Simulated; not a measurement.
# The substitutional impurity P_Sr in SrO (Fm-3m) at charge −1, part 2 of 2

Wanted: the geometry of P_Sr at charge −1 in SrO (Fm-3m), and the states that it brings. We take a cell of 54 host atoms with 1 Sr taken out and 1 P put in.

Plane-wave PAW DFT, r2SCAN; relaxation and single points of a defect supercell at fixed charge in a uniform background.

So far: Set-up; Relaxation, r2SCAN.

### 2. Relaxation, r2SCAN (continued)

Level of this step: plane-wave PAW DFT, r2SCAN; relaxation of all atoms of a defect supercell at fixed charge in a uniform background; PAW set soft_1.

The steps of the relaxation:

| step | energy less that of the first step (eV) | largest force component (eV/Å) |
| --- | --- | --- |
| 1 | 0.0000 | 1.8013 |
| 2 | -1.3592 | 0.6332 |
| 3 | -1.6201 | 0.5847 |
| 4 | -1.7544 | 0.6167 |
| 5 | -2.1796 | 1.1505 |
| 6 | -2.7539 | 1.2676 |
| 7 | -3.3992 | 0.9753 |
| 8 | -3.9030 | 0.8635 |
| 9 | -4.1462 | 0.4301 |
| 10 | -4.2406 | 0.1162 |
| 11 | -4.2483 | 0.1669 |
| 12 | -4.2656 | 0.0244 |
| 13 | -4.2659 | 0.0209 |
| 14 | -4.2660 | 0.0128 |

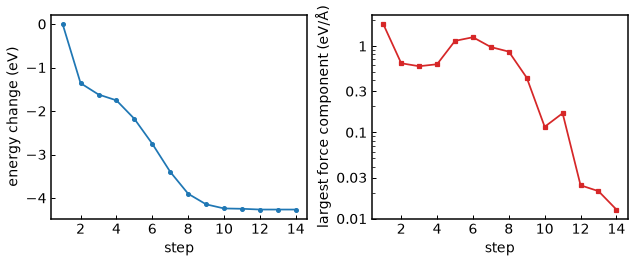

Energy and largest force along the relaxation.

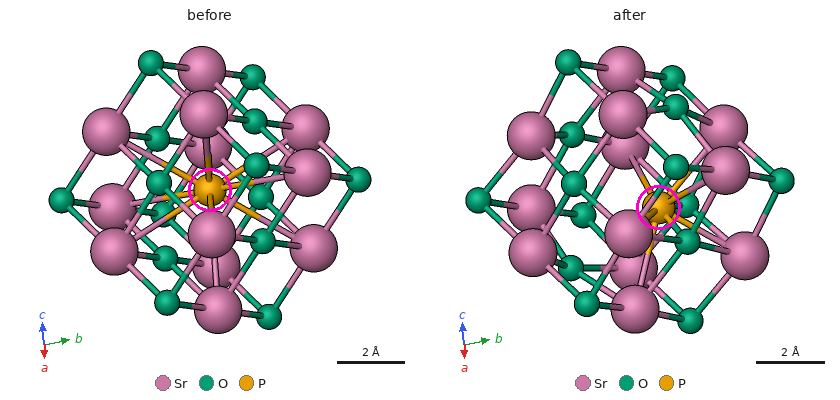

Before and after: the atoms that start within 5 Å of the centre. P27, which moves most, is ringed if it is among them.

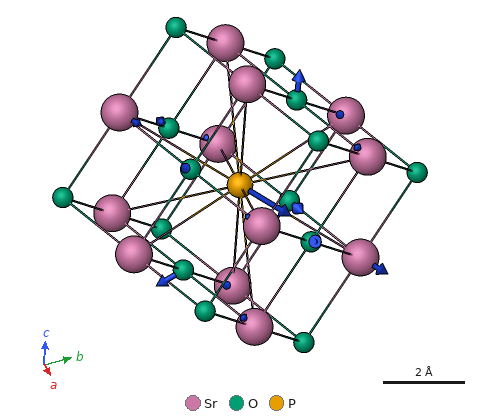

Displacements in the relaxation from the typed sites near the centre, exaggerated, the mean shift taken out; the longest in the cell stands for 1.02 Å.

The atoms that moved most (Å, from the sites as typed, ahead of the random displacement, the mean shift of all atoms taken out):

```csv
atom,dx,dy,dz,length
P27,-0.003,-0.720,0.719,1.017
O36,0.411,0.144,-0.158,0.464
O46,-0.411,0.158,-0.144,0.463
O52,-0.003,-0.351,-0.112,0.368
O34,0.002,0.111,0.351,0.368
Sr31,0.000,-0.256,0.256,0.362
O48,0.001,0.230,0.031,0.232
O30,0.000,-0.031,-0.230,0.232
```

The largest force component ends at 0.0128 eV/Å, within the tolerance of 0.02 eV/Å. The energy fell by 4.27 eV, counted from the randomly displaced start.

Neighbours of P27 at the end:

```csv
atom,distance (Å)
O52,1.787
O34,1.788
Sr31,2.994
Sr25,3.166
Sr43,3.168
Sr33,3.170
Sr15,3.171
O46,3.232
O36,3.238
```

Among the atoms that came to bonding distance: O34–P27 1.79 Å (from 2.58); O52–P27 1.79 Å (from 2.58).

### 3. Levels and charges at this geometry

Defect states can disperse in a cell of this size, so the energy is taken again at a 2×2×2 shifted mesh, on the relaxed structure. This run also reports how far each state near the gap is spread.

The sampling is now a 2×2×2 shifted mesh.

Input file qm1.point/input.yaml:

```yaml
crystal:
  checkpoint: "../qm1.relax_smeared.run"
  host: checkpoint
total_charge: -1
basis:
  ecutwfc: 500
  xc_grid: 2
hamiltonian:
  xc: r2scan
  pseudopotentials: { kind: paw, paw: { folder: soft_1 } }
kpoints:
  mp_grid: { grid: [2, 2, 2], shift: [0.5, 0.5, 0.5] }
scf:
  occupations: { method: fermi_dirac, width: 0.01 }
  max_iter: 80
output:
  forces: true
  eigenvalues: true
  charged_corrections:
    epsilon: 3.86
    static_epsilon: 21.43
    defect_position: [0.5, 0.5, 0.5]
  eigenstates: { localisation: true }
  populations: true
  band_densities: [{ bands: [v1, v1] }, { bands: [c1, c1] }]
  write_density: true
  write_potential: true
  volumetric_format: npy
checkpoint:
  read: "../qm1.relax_smeared.run"
  write: "../qm1.point.run"
  compress: false
  write_wavefunctions: false
  write_every: 100000
```

Started as:

```console
$ dft run input.yaml --threads 4 --pin off --max-ram 15073MiB --backend cpu --events-out ev --progress --plain --runs-dir out
```

Numbers of over 12 decimals in the logs are rounded to 6 here.

Output:

```text
[...]
crystal.checkpoint: the structure is that of <dir>, a `relax` run, at its step 14: its result, under r2scan at a charge of -1 e; 54 atoms read, 0 with a starting moment; crystal.structure_sha256 for this input is
[...]
Crystal: 54 atoms, lattice volume = 927.516 Å³
Basis set: ecut = 500 eV, 23505 PW (Γ), exchange–correlation on 160×160×160 points (8 copies of the dense FFT grid, shifted against one another)
Bands: 268, of which v1, the nominal top of the filled ones, is band 214 counted from 1 (213 counted from 0)
Symmetry: 1 space group operations
[...]
k-points: 4 of 8 (time reversal used)
[...]
SCF iter   6: F=-108619.305617 eV  HF=-108619.305617 eV  |F-HF|=1.98e-8  |Δ(HF+E_count)|=   1.61e-8  Δρ=3.43e-6  dr2=8.13e-8  dr2_τ=1.14e-8  ethr=2.34e-11  ⟨swp⟩=16.5  Hψ=11065  notcnv=0
SCF 1 converged in 6 iterations: F = -108619.305617 eV  dr2 = 8.13e-8
[...]
SCF converged after 6 iterations
Free energy (F): -108619.305617 eV
[...]
Internal energy: -108619.305617 eV  (E = F + TS)
E sigma→0 (E₀):  -108619.305617 eV
Fermi energy:    10.586149 eV
[...]
--- Forces (eV/Å), atoms counted from 1 ---
  atom   1  Sr    -0.00306353    -0.00042105     0.00126802
  atom   2  O      0.00194960    -0.00903315     0.00913481
  [... 20 atoms left out ...]
  atom  23  Sr     0.00023477     0.00220272    -0.00364699
  [... 3 atoms left out ...]
  atom  27  P      0.01273140     0.02173883    -0.02484894
  [... 2 atoms left out ...]
  atom  30  O     -0.00136179    -0.00621566    -0.01275024
  [... 2 atoms left out ...]
  atom  33  Sr    -0.00973552     0.00340097    -0.00614935
  atom  34  O     -0.00657982    -0.04336816    -0.01544662
  [... 1 atom left out ...]
  atom  36  O      0.02635565     0.00772810     0.03707603
  [... 6 atoms left out ...]
  atom  43  Sr     0.01456718    -0.00574438    -0.00659629
  [... 2 atoms left out ...]
  atom  46  O     -0.03529200    -0.03256847    -0.01354871
  [... 1 atom left out ...]
  atom  48  O     -0.00105500     0.01075031     0.00631119
  [... 3 atoms left out ...]
  atom  52  O      0.01091881     0.01686644     0.04631970
  [... 2 atoms left out ...]
  max |Σ_I F_I| component: 7.70e-3 eV/Å
--- Charged-cell corrections in eV (Makov–Payne, q = -1.000 e, ε = 3.860 of the electrons, 21.430 with the ions) ---
[...]
E_corr1          = +0.552417  (monopole, q²α_M/2εL)
  F Makov-Payne    = n/a  (the rows are of the electrons' constant alone; dft place-levels tells what screens the charge)
[...]
--- Band table (eV) ---
[...]
[... further k-points left out ...]
--- Löwdin populations: 54 sites ---
  site symbol       q [e]
     0     Sr      8.3330
     1      O      7.3900
  [... 20 atoms left out ...]
    22     Sr      8.3239
  [... 3 atoms left out ...]
    26      P      4.9238
  [... 2 atoms left out ...]
    29      O      7.3804
  [... 2 atoms left out ...]
    32     Sr      8.3321
    33      O      7.0431
  [... 1 atom left out ...]
    35      O      7.3864
  [... 6 atoms left out ...]
    42     Sr      8.3318
  [... 2 atoms left out ...]
    45      O      7.3862
  [... 1 atom left out ...]
    47      O      7.3805
  [... 3 atoms left out ...]
    51      O      7.0430
  [... 2 atoms left out ...]
  spilling = 0.018543 (of n_electrons = 428.000000)
--- Band densities, each state counted as filled ---
  window                                       electrons  max residual (eV)  cut levels
  bands: [v1, v1]                               2.000000             3.5e-9           0
  bands: [c1, c1]                               2.000000             3.2e-4           0
```

The job ended after 2.2 min (4 threads of Arm Neoverse V1, shared host; peak memory 5.6 GiB; 8.4 min of CPU time).

Under r2SCAN at a 2×2×2 shifted mesh the largest force component on this structure is 0.05 eV/Å.

From eigenstates.tsv, first k-point; energies on the run's zero. The participation number counts the atoms that a state is spread over, of 54; bands count from 0.

```csv
spin,band,energy (eV),occupation,participation,largest share on,share
both,208,7.264,2.00,6.8,O30,0.26
both,209,7.351,2.00,6.3,O46,0.27
both,210,7.405,2.00,9.6,O36,0.20
both,211,7.431,2.00,9.0,O36,0.22
both,212,7.831,2.00,4.5,O46,0.32
both,213,9.764,2.00,3.8,P27,0.48
both,214,11.564,0.00,33.9,P27,0.09
both,215,11.688,0.00,44.1,Sr31,0.04
both,216,11.780,0.00,45.0,Sr3,0.04
both,217,11.993,0.00,34.6,P27,0.10
both,218,12.145,0.00,35.9,P27,0.09
```

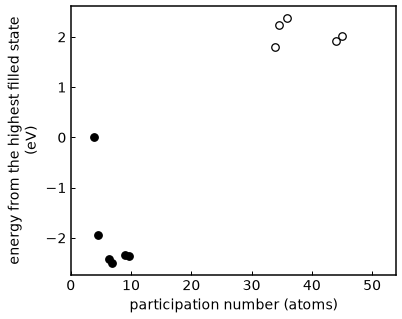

States next to the filling edge at the first k-point: energy against spread. Filled marks are occupied, open marks empty.

Under r2SCAN at the first k-point of a 2×2×2 shifted mesh, the highest filled state is spread over 4 of 54 atoms, and the lowest empty one, 1.80 eV above it, is spread over 34 of 54 atoms.

Löwdin populations of the atoms near the centre, and their excess over far atoms of the same element, which can also hold differences between inequivalent host sites (the log counts sites from 0):

| atom | distance from the centre (Å) | electrons | excess |
| --- | --- | --- | --- |
| P27 | 1.02 | 4.924 | - |
| O52 | 2.50 | 7.043 | -0.335 |
| O34 | 2.50 | 7.043 | -0.335 |
| O48 | 2.81 | 7.380 | 0.003 |
| O30 | 2.81 | 7.380 | 0.003 |
| O46 | 3.00 | 7.386 | 0.008 |
| O36 | 3.00 | 7.386 | 0.009 |
| Sr23 | 3.41 | 8.324 | -0.007 |

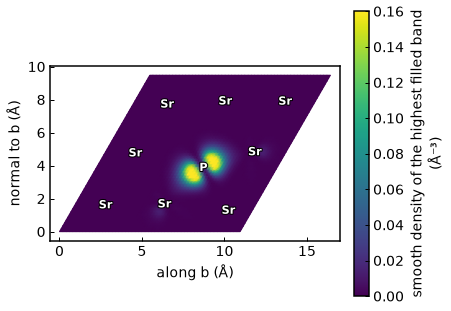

Smooth density of the highest filled band in the bc plane at fractional x = 0.500, through the centre, with atoms of Sr and P within 0.45 Å of it.

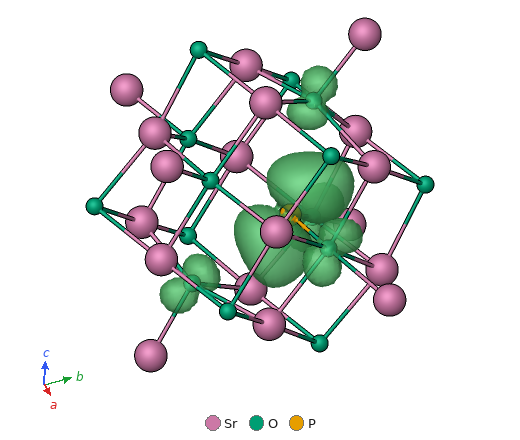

Surface of smooth density of the highest filled band = 0.026 Å⁻³, which holds about 70 % of the integral of its size. Atoms within 5.5 Å of the centre are drawn.

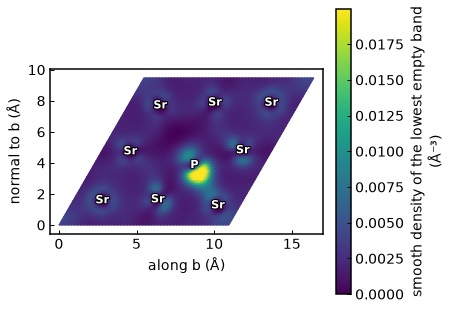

Smooth density of the lowest empty band in the bc plane at fractional x = 0.500, through the centre, with atoms of Sr and P within 0.45 Å of it.

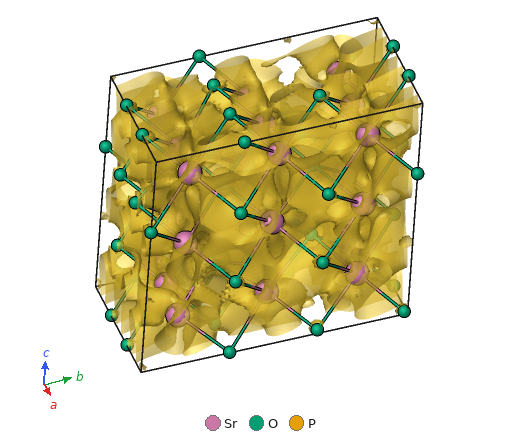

Surface of smooth density of the lowest empty band = 0.0022 Å⁻³, which holds about 70 % of the integral of its size.

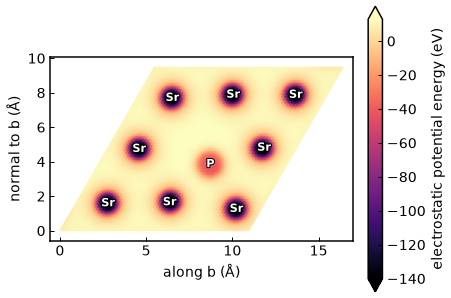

Electrostatic potential energy in the bc plane at fractional x = 0.500, through the centre, with atoms of Sr and P within 0.45 Å of it. With pseudopotentials it is smooth inside the atoms' cores, unlike the true potential.

From the caveats of place-levels on the r2SCAN run of this state at a 2×2×2 shifted mesh, each cut to its opening words:

- charge −1: its alignment with the host at atomic sites is doubtful: the cell is too small to show whether the defect's potential has decayed: take a larger one

### 4. Outcome

```
charge                                                                 : −1
total moment                                                           : none, the run has no spin polarisation
energy gained in the first finished relaxation of this state as set up : 4.27 eV, from the randomly displaced start
largest displacement from the ideal sites                              : 1.02 Å
neighbours of P27                                                      : O 1.79, O 1.79, Sr 2.99, Sr 3.17, Sr 3.17, Sr 3.17, Sr 3.17 Å
correction by place-levels, image charge and alignment (r2SCAN)        : 0.28 eV
move of P27 off its site                                               : 1.02 Å
highest filled state at the first k-point                              : spread over 4 of 54 atoms
lowest empty state at the first k-point                                : 1.80 eV above it, spread over 34 of 54 atoms
```

What this shows: At charge −1 the cell relaxes by 4.27 eV from its start (a figure that depends in part on that start) in its first finished relaxation; after the last one (r2SCAN) atoms stand up to 1.02 Å from the ideal sites; at the first k-point the highest filled state is spread over 4 of 54 atoms and the lowest empty one lies 1.80 eV above it. place-levels (r2SCAN) holds charge −1 at 0 μB (lowest) and 2 μB (0.06 eV over the lowest), and puts (0/−1) at 3.12 eV (no change of the lowest state) above the valence top, with a gap of 3.80 eV. The energy fell by 4.266 eV from the randomly displaced start; against the sites as typed, P27 ends farthest off, by 1.02 Å, once the mean shift is taken out. P27 ends 1.02 Å from where it was put, so the defect's name tells the start alone. Against a neutral run at the same places, place-levels reads the difference in charge as narrow (1.12 Å where it is widest against the cell, wide from 1.55 Å); the carrier so read can be that of either run. Fixed occupations did not converge here, and a width of 0.01 eV did. What this leaves open: r2SCAN makes the gap too small and tends to spread out bound carriers.

[Logs are printed without paths, hosts, clocks, repeated set-up lines and the standing remarks that a program may print on its own settings, such as how far it seeks lower states.]

[Hosts, paths, dates, database ids (printed as entryN), source tags and the programs' standing remarks are cut or masked in the printed files.]

[A defect's name tells the site on which it was built; relaxed atoms can leave that site.]

[For some hosts the program warned that the k-mesh of the response run may be too coarse for force constants and the static dielectric constant; such warnings are not shown here.]
